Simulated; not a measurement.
# Li7Sb: a trial structure relaxed, part 3 of 3

The task: take a trial cell of Li7Sb to zero force and stress.

DFT PBE, scalar-relativistic, plane waves, PAW.

### 4 Relaxation on the finer mesh

The end of the coarse run is made exact in the group found at a tolerance of 0.06 Å and reduced to its primitive cell.

input.yaml

```yaml
crystal:
  lattice:
    - [0.0, 4.2057311299, 4.2057311299]
    - [4.2057311299, 0.0, 4.2057311299]
    - [4.2057311299, 4.2057311299, 0.0]
  atoms:
    - { symbol: Li, position: [0.5, 0.0, 0.0] }
    - { symbol: Li, position: [0.0, 0.5, 0.5] }
    - { symbol: Li, position: [0.0, 0.5, 0.0] }
    - { symbol: Li, position: [0.5, 0.0, 0.5] }
    - { symbol: Li, position: [0.0, 0.0, 0.5] }
    - { symbol: Li, position: [0.5, 0.5, 0.0] }
    - { symbol: Li, position: [0.5, 0.5, 0.5] }
    - { symbol: Sb, position: [0.0, 0.0, 0.0] }
basis:
  ecutwfc: 420
kpoints:
  mp_grid: { grid: [8, 8, 8] }
hamiltonian:
  xc: pbe
scf:
  occupations: { method: gaussian, width: 0.1 }
output:
  forces: true
  stress: true
  eigenvalues: true
  write_density: true
  write_potential: true
  elf: true
  volumetric_format: npy
relax:
  adjacent_minimum: "off"
  f_tol: 0.01
  max_steps: 80
  cell: { stress_tol: 0.05 }
```

Launch:

```bash
> dft run input.yaml --threads 1 --pin off --max-ram 2560MiB --backend cpu --events-out ev --progress --plain --runs-dir out
```

Log:

```text
Warning: RAYON_NUM_THREADS=1 ignored (pool sized by the plan → 1); use --threads N
Engine: dft, x86_64-unknown-linux-gnu
Pseudopotentials: kind: paw
Pseudopotential: Li, paw, valence charge 3, recommended cutoff 420 eV (normal), Li.paw
Pseudopotential: Sb, paw, valence charge 15, recommended cutoff 420 eV (normal), Sb.paw
Functional definition: PBE
  parameter kappa = 0.804
  parameter beta = 0.06672455060314922
  exchange = pbe_x(kappa = kappa, mu = beta*pi^2/3)
  correlation = pbe_c(beta = beta)
Crystal: 8 atoms, lattice volume = 148.783 Å³
Basis set: ecut = 420 eV, 2891 PW (Γ), exchange–correlation on 80×80×80 points (8 copies of the dense FFT grid, shifted against one another)
Bands: 26, of which v1, the nominal top of the filled ones, is band 18 counted from 1 (17 counted from 0)
Symmetry: 48 space group operations
Space group: Fm-3m (ITA 225), of the structure as read, at distance tolerance 5.3e-5 Å
k-points: 29 of 512
Non-local potential: Li, projectors of the file, l = 0: 3, l = 1: 2, l = 2: 1
Non-local potential: Sb, projectors of the file, l = 0: 2, l = 1: 2, l = 2: 2, l = 3: 2
PAW form: soft (Blöchl's): semilocal exchange-correlation on the pseudo side does not see the compensation charge
PAW one-centre angular grid: Li, 110 points (default); XC on 64 Gauss nodes
PAW one-centre angular grid: Sb, 590 points (default); XC on 64 Gauss nodes
Initial density: superposition of atomic densities (neutral atoms: chi_scale 0, normalization atom), corrected by the library's trained network
Initial wavefunctions: pseudopotential atomic-orbital guess
Functional: x = pbe(κ = 0.804, μ = 0.2195149727645171), c = pbe(β = 0.06672455060314922)
SCF iter   1: F=—  HF=-7918.960441 eV  |F-HF|=—  |Δ(HF+E_count)|=         —  Δρ=2.09e-3  dr2=1.92e-2  ethr=1.77e-3  ⟨swp⟩=9.4  Hψ=4232  notcnv=0  defer=3
preconditioner: auto → Kerker (q_TF=auto, 2.154 Å⁻¹)  [metal: Δε(μ)=0.066 eV  Ē_g=5.950 eV  σ=0.100 eV  W_gap=0.36  n_scr=26 (ndim 8)  ℏωp=10.5 eV  f_vac=0.000  D(μ)=2.76/eV (n_scr^D=14)]
SCF iter   2: F=—  HF=-7918.957174 eV  |F-HF|=—  |Δ(HF+E_count)|=   3.27e-3  Δρ=1.46e-3  dr2=1.01e-2  ethr=5.32e-5  ⟨swp⟩=1.0  Hψ=986  notcnv=0  defer=3
SCF iter   3: F=—  HF=-7918.954698 eV  |F-HF|=—  |Δ(HF+E_count)|=   2.48e-3  Δρ=4.10e-4  dr2=5.59e-4  ethr=2.81e-5  ⟨swp⟩=2.0  Hψ=839  notcnv=0  defer=3
SCF iter   4: F=—  HF=-7918.954510 eV  |F-HF|=—  |Δ(HF+E_count)|=   1.87e-4  Δρ=2.42e-4  dr2=1.80e-4  ethr=1.55e-6  ⟨swp⟩=2.1  Hψ=959  notcnv=0  defer=3
SCF iter   5: F=—  HF=-7918.954460 eV  |F-HF|=—  |Δ(HF+E_count)|=   5.00e-5  Δρ=4.35e-5  dr2=4.87e-6  ethr=5.00e-7  ⟨swp⟩=2.0  Hψ=1006  notcnv=0  defer=3
SCF iter   6: F=—  HF=-7918.954410 eV  |F-HF|=—  |Δ(HF+E_count)|=   5.08e-5  Δρ=1.60e-5  dr2=7.18e-7  ethr=1.35e-8  ⟨swp⟩=2.0  Hψ=1013  notcnv=0  defer=3
SCF iter   7: F=—  HF=-7918.954409 eV  |F-HF|=—  |Δ(HF+E_count)|=   1.93e-7  Δρ=7.25e-6  dr2=1.59e-7  ethr=1.99e-9  ⟨swp⟩=2.7  Hψ=1134  notcnv=0  defer=3
SCF iter   8: F=-7918.954409 eV  HF=-7918.954409 eV  |F-HF|=3.54e-9  |Δ(HF+E_count)|=   6.43e-8  Δρ=1.32e-6  dr2=4.67e-9  ethr=2.78e-10  ⟨swp⟩=12.6  Hψ=4443  notcnv=0
SCF 1 converged in 8 iterations: F = -7918.954409 eV  dr2 = 4.67e-9
relax step   1: F+E_penalty+E_count = -7918.95440935 eV  Δ(F+E_penalty+E_count) = +0.000e0 eV  max|allowed force component| = 3.993e-29 eV/Å  Δτ_max = 0.0000 Å  P = +0.260 GPa  Ω = 148.783 Å³  (8 SCF iters, dr2 threshold 1.00e-7 eV, accepted)
Crystal: 8 atoms, lattice volume = 150.609 Å³
Initial density: handed on by an earlier stage of this run
Initial wavefunctions: those handed on with the density
iter 1 solved again at ethr=1.69e-6 eV; its pass at ethr=3.10e-3 eV (dr2=6.07e-4 eV) is discarded
SCF iter   1: F=—  HF=-7918.956247 eV  |F-HF|=—  |Δ(HF+E_count)|=         —  Δρ=4.38e-4  dr2=1.07e-3  ethr=1.69e-6  ⟨swp⟩=2.1  Hψ=4058  notcnv=0
eigensolver tolerance schedule calibrated: the retry pair's looser diagonalisation under-reported the residual by θ = 0.43 (0.13/decade); ethr = c·dr2/N_el runs at the constant in force after the calibration composes with the one it found (an armed cap, an earlier calibration), c = 5.7e-2
preconditioner: auto → Kerker (q_TF=auto, 2.149 Å⁻¹)  [metal: Δε(μ)=0.057 eV  Ē_g=5.926 eV  σ=0.100 eV  W_gap=0.31  n_scr=26 (ndim 8)  ℏωp=10.5 eV  f_vac=0.000  D(μ)=3.18/eV (n_scr^D=14)]
SCF iter   2: F=—  HF=-7918.955993 eV  |F-HF|=—  |Δ(HF+E_count)|=   2.54e-4  Δρ=2.37e-4  dr2=3.08e-4  ethr=1.69e-6  ⟨swp⟩=2.0  Hψ=817  notcnv=0
SCF iter   3: F=—  HF=-7918.955896 eV  |F-HF|=—  |Δ(HF+E_count)|=   9.64e-5  Δρ=3.86e-5  dr2=5.01e-6  ethr=4.85e-7  ⟨swp⟩=2.0  Hψ=919  notcnv=0
SCF iter   4: F=—  HF=-7918.955844 eV  |F-HF|=—  |Δ(HF+E_count)|=   5.18e-5  Δρ=1.60e-5  dr2=8.35e-7  ethr=7.90e-9  ⟨swp⟩=2.0  Hψ=1066  notcnv=0
SCF iter   5: F=-7918.955844 eV  HF=-7918.955844 eV  |F-HF|=6.20e-9  |Δ(HF+E_count)|=   1.88e-7  Δρ=2.39e-6  dr2=1.35e-8  ethr=2.66e-10  ⟨swp⟩=10.1  Hψ=4580  notcnv=0
SCF 2 converged in 5 iterations: F = -7918.955844 eV  dr2 = 1.35e-8
relax step   2: F+E_penalty+E_count = -7918.95584409 eV  Δ(F+E_penalty+E_count) = -1.435e-3 eV  max|allowed force component| = 7.921e-30 eV/Å  Δτ_max = 0.0000 Å  P = +0.009 GPa  Ω = 150.609 Å³  energy of the carried Pulay correction = -8.287e-5 eV  (5 SCF iters, dr2 threshold 1.69e-7 eV, accepted)
Initial wavefunctions: pseudopotential atomic-orbital guess (no wavefunctions were taken with the density)
iter 1 solved again at ethr=1.01e-6 eV; its pass at ethr=3.10e-3 eV (dr2=3.62e-4 eV) is discarded
SCF iter   1: F=—  HF=-7918.955975 eV  |F-HF|=—  |Δ(HF+E_count)|=         —  Δρ=1.53e-5  dr2=3.61e-8  ethr=1.01e-6  ⟨swp⟩=2.2  Hψ=5490  notcnv=0
eigensolver tolerance schedule: the retry pair's looser diagonalisation over-reported the residual by 10012.48 of it (diagonalisation noise at an unbounded share of the residual, at the tolerance the schedule requests for it); recorded, not acted on — ethr = c·dr2/N_el stays at c = 1.0e-1
preconditioner: auto → Kerker (q_TF=auto, 2.149 Å⁻¹)  [metal: Δε(μ)=0.058 eV  Ē_g=5.918 eV  σ=0.100 eV  W_gap=0.32  n_scr=26 (ndim 8)  ℏωp=10.5 eV  f_vac=0.000  D(μ)=3.13/eV (n_scr^D=14)]
SCF iter   2: F=—  HF=-7918.955922 eV  |F-HF|=—  |Δ(HF+E_count)|=   5.30e-5  Δρ=7.83e-6  dr2=1.11e-8  ethr=1.00e-10  ⟨swp⟩=3.7  Hψ=1550  notcnv=0
SCF iter   3: F=—  HF=-7918.955923 eV  |F-HF|=—  |Δ(HF+E_count)|=   4.66e-7  Δρ=2.94e-6  dr2=3.23e-9  ethr=3.09e-11  ⟨swp⟩=1.0  Hψ=754  notcnv=0
SCF iter   4: F=—  HF=-7918.955923 eV  |F-HF|=—  |Δ(HF+E_count)|=   6.94e-8  Δρ=3.66e-7  dr2=1.75e-10  ethr=8.98e-12  ⟨swp⟩=3.0  Hψ=1081  notcnv=0
SCF iter   5: F=-7918.955923 eV  HF=-7918.955923 eV  |F-HF|=6.37e-12  |Δ(HF+E_count)|=  7.39e-10  Δρ=5.79e-8  dr2=9.89e-12  ethr=1.00e-12  ⟨swp⟩=7.4  Hψ=3386  notcnv=0
SCF 3 converged in 5 iterations: F = -7918.955923 eV  dr2 = 9.89e-12
relax step   3: F+E_penalty+E_count = -7918.95592280 eV  Δ(F+E_penalty+E_count) = -7.872e-5 eV  max|allowed force component| = 7.535e-30 eV/Å  Δτ_max = 0.0000 Å  P = +0.008 GPa  Ω = 150.609 Å³  stress off target by 8.26e-3 GPa  SCF on the basis re-selected at this cell (its energy is not comparable with the rows above)  (5 SCF iters)
basis re-selected at this cell: Δ(F+E_penalty+E_count) = -7.872e-5 eV, ΔP = -0.001 GPa vs the last step (what re-selecting the basis moved, of the pressure what is left beyond the Pulay correction that the steps carried, after the strain that the cell walked since its last selection, with what the two solves' SCF thresholds leave and, on support functions, any second-order correction that the steps lacked; it is no measure of the basis error at this ecutwfc). This SCF's stress stands 8.26e-3 GPa from its target on what of the cell is left free (relax.cell.stress_tol is 5.00e-2 GPa) and its largest allowed force component is 7.54e-30 eV/Å (relax.f_tol is 1.00e-2 eV/Å): within both
SCF converged after 5 iterations
Free energy (F): -7918.955923 eV
Harris-Foulkes:  -7918.955923 eV  (|F-HF|=6.37e-12)
Internal energy: -7918.940255 eV  (E = F + TS)
E sigma→0 (E₀):  -7918.948089 eV
Entropy (-TS):   -0.015668 eV (-1.958 meV/atom)
Fermi energy:    3.381888 eV
--- Per-component energies (eV) ---
  E_band       = -854.806925
  E_kinetic    = 358.238232
  E_local      = -3000.310655  (includes V_loc(G=0)·N_el)
  E_nonlocal   = 130.157041
  E_hartree    = 1215.902747
  E_xc         = -210.993023
  E_vxc        = -189.794175  (∫ρ·V_xc dr)
  E_paw        = -4723.458249  (= ΣΔE_a)
  E_vpaw       = -584.902771  (= ΣTr[D̂ρ^β])
  E_aug_tail   = 0.000023  (compensation charges beyond the density's cutoff)
  E_ewald      = -1688.476371
  E_smearing   = -0.015668  (= −TS)
  E_closure    = -0.000000  (closes the sum)
  Σ components = -7918.955923   (vs F -7918.955923, Δ=0.00e0)
--- Forces (eV/Å), atoms counted from 1 ---
  atom   1  Li     0.00000000    -0.00000000     0.00000000
  atom   2  Li     0.00000000     0.00000000    -0.00000000
  atom   3  Li     0.00000000    -0.00000000     0.00000000
  atom   4  Li     0.00000000    -0.00000000    -0.00000000
  atom   5  Li     0.00000000    -0.00000000     0.00000000
  atom   6  Li     0.00000000    -0.00000000    -0.00000000
  atom   7  Li     0.00000000    -0.00000000    -0.00000000
  atom   8  Sb    -0.00000000     0.00000000    -0.00000000
  max |Σ_I F_I| component: 3.23e-29 eV/Å
--- Stress (GPa, compression-positive) ---
        0.008261      -0.000000      -0.000000
       -0.000000       0.008261      -0.000000
       -0.000000      -0.000000       0.008261
  P = ⅓ Tr σ = 0.0083 GPa (0.083 kbar)
--- Band table (eV; the first three rows and the last of 29) ---
  k-point 0: bands = ["-43.4405", "-43.1015", "-43.0854", "-43.0854", "-43.0854", "-43.0776", "-43.0776", "-25.3381", "-25.3381", "-25.3381", "-25.3323", "-25.3323", "-5.7941", "0.8857", "0.8857", "0.8857", "1.4541", "3.2010", "4.1641", "4.1641", "4.1641", "6.0079", "6.0079", "6.0079", "7.5016", "7.5016"]
  k-point 1: bands = ["-43.4405", "-43.1009", "-43.0860", "-43.0851", "-43.0851", "-43.0779", "-43.0779", "-25.3381", "-25.3381", "-25.3381", "-25.3323", "-25.3323", "-5.7872", "0.5047", "0.9046", "0.9046", "1.9190", "3.1231", "4.0187", "4.0523", "4.0523", "6.0933", "6.0933", "6.4445", "7.7329", "7.7329"]
  k-point 2: bands = ["-43.4404", "-43.0991", "-43.0878", "-43.0843", "-43.0843", "-43.0788", "-43.0788", "-25.3382", "-25.3382", "-25.3382", "-25.3324", "-25.3324", "-5.7702", "0.0685", "0.9522", "0.9522", "2.3444", "3.2840", "3.7963", "3.8171", "3.8171", "6.3432", "6.3432", "7.4131", "7.8976", "8.1962"]
  k-point 28: bands = ["-43.4403", "-43.0912", "-43.0912", "-43.0855", "-43.0854", "-43.0799", "-43.0799", "-25.3383", "-25.3382", "-25.3382", "-25.3324", "-25.3324", "-5.7303", "0.2417", "0.2417", "0.4591", "2.5878", "3.7240", "3.7240", "3.7288", "5.8667", "5.8667", "6.8440", "6.9895", "7.3514", "9.2317"]
--- Relaxed structure (2 steps of the walk, 2 accepted, 1 SCFs on fresh bases) ---
  F+E_penalty+E_count = -7918.95592280 eV   max|allowed force component| = 7.535e-30 eV/Å   (the final SCF, on the basis selected at the relaxed cell)
  cell:  # Å, volume = 150.6089 Å³
    - [0.0, 4.222861552923274, 4.222861552923274]
    - [4.222861552923274, -9.553822561679242e-36, 4.222861552923274]
    - [4.222861552923274, 4.222861552923274, 6.687675793175461e-35]
  atoms:
    - { symbol: Li, position: [0.5, 0.0, 0.0] }
    - { symbol: Li, position: [0.0, 0.5, 0.5] }
    - { symbol: Li, position: [0.0, 0.5, 0.0] }
    - { symbol: Li, position: [0.5, 0.0, 0.5] }
    - { symbol: Li, position: [6.105754834808392e-36, 6.105754834808392e-36, 0.5] }
    - { symbol: Li, position: [0.5, 0.5, 0.0] }
    - { symbol: Li, position: [0.5, 0.5, 0.5] }
    - { symbol: Sb, position: [2.1107705326899946e-35, -2.349275677626717e-35, -4.1142137501584634e-35] }
```

Wall time 22 s (1 thread of Intel Xeon Platinum 8259CL at 2.50GHz (Skylake/Cascade Lake), shared host); peak memory 0.5 GiB.

Relaxation path:

```csv
step,energy from step 1 (eV/cell),largest force component (eV/Å),pressure (GPa),volume (Å³)
1,0.0000,0.0000,0.26,148.78
2,-0.0014,0.0000,0.01,150.61
3,-0.0015,0.0000,0.01,150.61
```

Step 1 is the start. Step 3 repeats the geometry before it on a plane-wave basis chosen anew for that cell, so its energy need not be comparable with the rows above.

Lengths and angles in the start's conventional setting:

|  | before | after | change |
| --- | --- | --- | --- |
| a (Å) | 8.411 | 8.446 | +0.4 % |
| b (Å) | 8.411 | 8.446 | +0.4 % |
| c (Å) | 8.411 | 8.446 | +0.4 % |
| volume (Å³/atom) | 18.60 | 18.83 | +1.2 % |
| shortest distance (Å) | 2.974 | 2.986 | +0.4 % |
| space group (0.01 Å) | Fm-3m | Fm-3m | same |

The run keeps the 48 symmetry operations of the start, so it could not have lowered the symmetry.

The maps below are laid out on this run's own conventional cell (a, b, c = 8.446, 8.446, 8.446 Å).

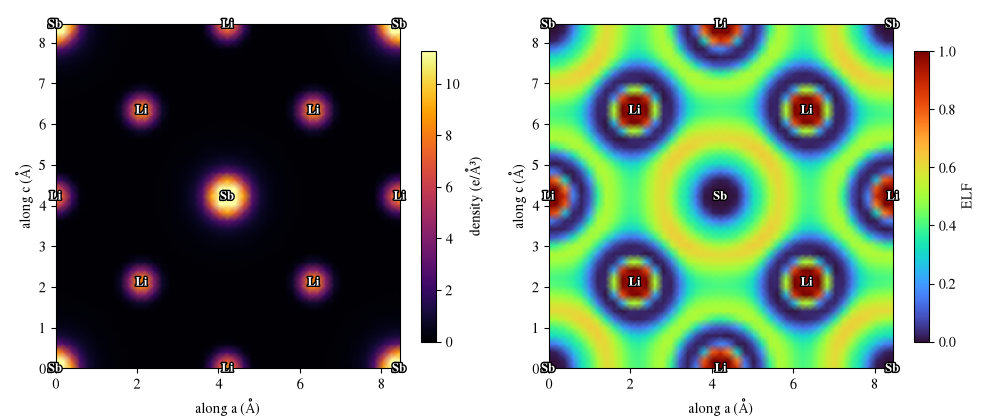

Density (left) and ELF (right) in a lattice plane of the grid's cell (edges 8.45 and 8.45 Å, at 0.000 of the third edge), which holds Li and Sb. Only atoms in the plane are labelled; the density scale stops at 11.26 e/Å³. Both are smooth fields of the valence electrons: close to the nuclei they are not physical.

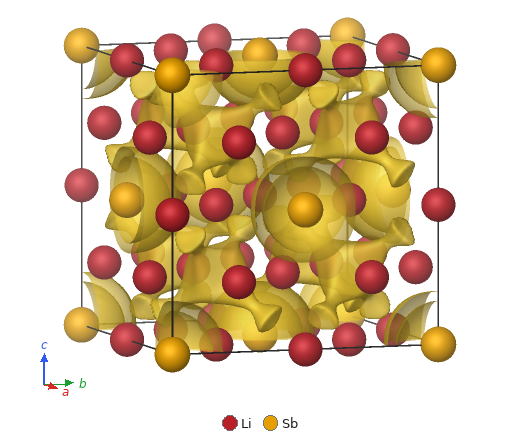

Surface of ELF = 0.57, drawn in one cell.

Outside the cores ELF peaks at 0.85 between the atoms, 2.0 Å from Li; 0.63 on the Sb–Li line, 1.4 Å from Sb; 0.61 beside Li, off the lines to its neighbours, 1.5 Å from Li.

### 5 A run with other settings

input.yaml, as its differences from that of step 4:

```diff
@@ -22,10 +22,7 @@
   occupations: { method: gaussian, width: 0.1 }
+  max_iter: 60
 output:
   forces: true
+  eigenvalues: true
   stress: true
-  eigenvalues: true
-  write_density: true
-  write_potential: true
-  elf: true
-  volumetric_format: npy
 relax:
@@ -35 +32,4 @@
   cell: { stress_tol: 0.05 }
+magnetization:
+  spin_polarized: true
+  initial_magnetization: 1
```

Launch:

```bash
> dft run input.yaml --threads 1 --pin off --max-ram 2560MiB --backend cpu --events-out ev --progress --plain --runs-dir out
```

Log, shortened:

```text
Warning: RAYON_NUM_THREADS=1 ignored (pool sized by the plan → 1); use --threads N
[...]
[... 4 set-up lines as earlier in the session ...]
[...]
Crystal: 8 atoms, lattice volume = 148.783 Å³
Basis set: ecut = 420 eV, 2891 PW (Γ), exchange–correlation on 80×80×80 points (8 copies of the dense FFT grid, shifted against one another)
[...]
WARN: the starting moments were not kept: the SCF closed with an absolute magnetisation of 3.0e-5 μB, where they sum to 1 μB in size (8 sites). That is at most 0.1 of that sum. Measured as dr2_m measures the in/out step, that magnetisation stands 2.6e-11 eV from none, at or under the [...]
  cell:  # Å, volume = 150.6088 Å³
    - [4.4584505287836414e-35, 4.222860629597542, 4.222860629597542]
    - [4.222860629597542, 2.181456151583424e-34, 4.222860629597542]
    - [4.222860629597542, 4.222860629597542, 5.891523913035525e-35]
  atoms:
    - { symbol: Li, position: [0.5, 0.0, 0.0] }
    - { symbol: Li, position: [0.0, 0.5, 0.5] }
    - { symbol: Li, position: [0.0, 0.5, 0.0] }
    - { symbol: Li, position: [0.5, 0.0, 0.5] }
    - { symbol: Li, position: [1.0431972085433969e-36, 1.0431972085433969e-36, 0.5] }
    - { symbol: Li, position: [0.5, 0.5, 0.0] }
    - { symbol: Li, position: [0.5, 0.5, 0.5] }
    - { symbol: Sb, position: [3.3509972863609514e-35, -2.885912253734342e-35, -3.195968942152081e-35] }
```

Wall time 57 s (1 thread of Intel Xeon Platinum 8259CL at 2.50GHz (Skylake/Cascade Lake), shared host); peak memory 0.57 GiB.

### 6 A look at that input

This run ends as converged, with warnings (seeded moment not kept). Its log warns: «the starting moments were not kept: the SCF closed with an absolute magnetisation of 3.0e-5 μB, where they sum to 1 μB in size (8 sites) ...»

The suspect setting: magnetization.spin_polarized is true; magnetization.initial_magnetization is 1. The risk: unrealistic starting moment. The run ends with a total moment of 0.00 μB. Here it did no harm, as the sound run's energy shows (within 1 meV an atom).

The way back: delete magnetization.spin_polarized and magnetization.initial_magnetization (the default then holds).

```csv
run,ending,energy change,pressure (GPa),gap (eV),force (eV/Å),cycles,time
step 4,converged,0,0.0,0.00,0.00,-,22 s
altered,converged,0.0 meV/atom,0.0,0.00,0.00,-,57 s
```

With the changed spin polarisation the energy stays within 0.5 meV/atom: no moment survives, so both runs end on the same non-magnetic state.

### 7 Outcome

What follows sums up all 3 parts. Changes of volume or cell count from the first structure of part 1.

| quantity | value |
| --- | --- |
| symmetry at the end (tolerance 0.05 Å) | space group Fm-3m (No. 225) |
| conventional cell | a = 8.446 Å, b = 8.446 Å, c = 8.446 Å, α = 90.00°, β = 90.00°, γ = 90.00° |
| volume | 18.83 Å³/atom |
| energy over the elements | -0.21 eV/atom |
| gap on the mesh | none (metal) |

**Reading.** The space group Fm-3m (No. 225) is kept, and the volume per atom grows by 47.1 % from the first guess. A negative formation energy is needed for stability but isn't enough; other structures and compounds were not set against it here. No finished test with a distortion of lower symmetry is shown, so the end may be a saddle point. The runs treat Sb without spin-orbit coupling.
